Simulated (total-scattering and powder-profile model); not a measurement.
# Lines and peaks in the powder pattern of MgSiP₂

MgSiP₂, tetragonal, space group I4̄2d (No. 122); a = 5.721 Å and c = 10.095 Å. The scan is simulated, not measured: kinematic lines for Mo Kα₁ and Kα₂ radiation, an instrument's peak width, crystallites of 25 nm and a microstrain of 0.05 %, a background and counting noise; each point is the mean of two steps.

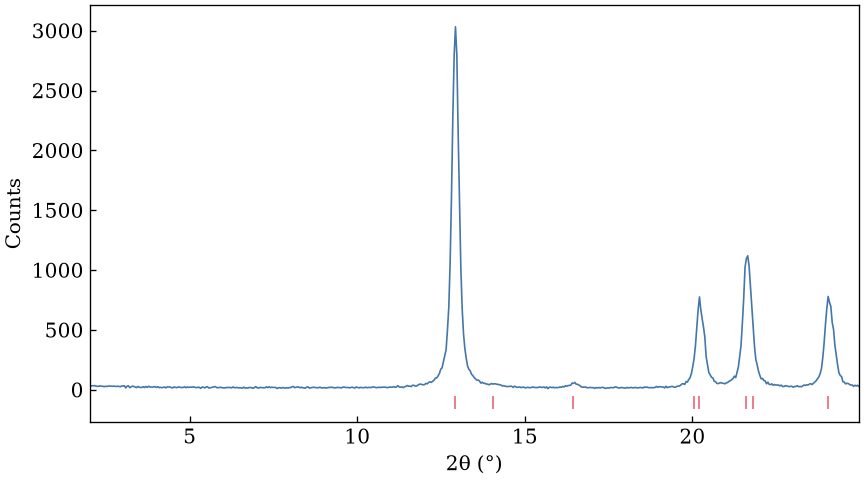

The ticks mark the lines that reach 0.4 % of the strongest; all four that reach 3 % of the strongest form maxima of their own. The highest peak, at 12.93°, is (112) with d = 3.157 Å. Kα₂ sets a second peak of half the height beside each line, 0.15° higher for (312) at 24.0°, where a line is 0.23° wide, so that the two merge.
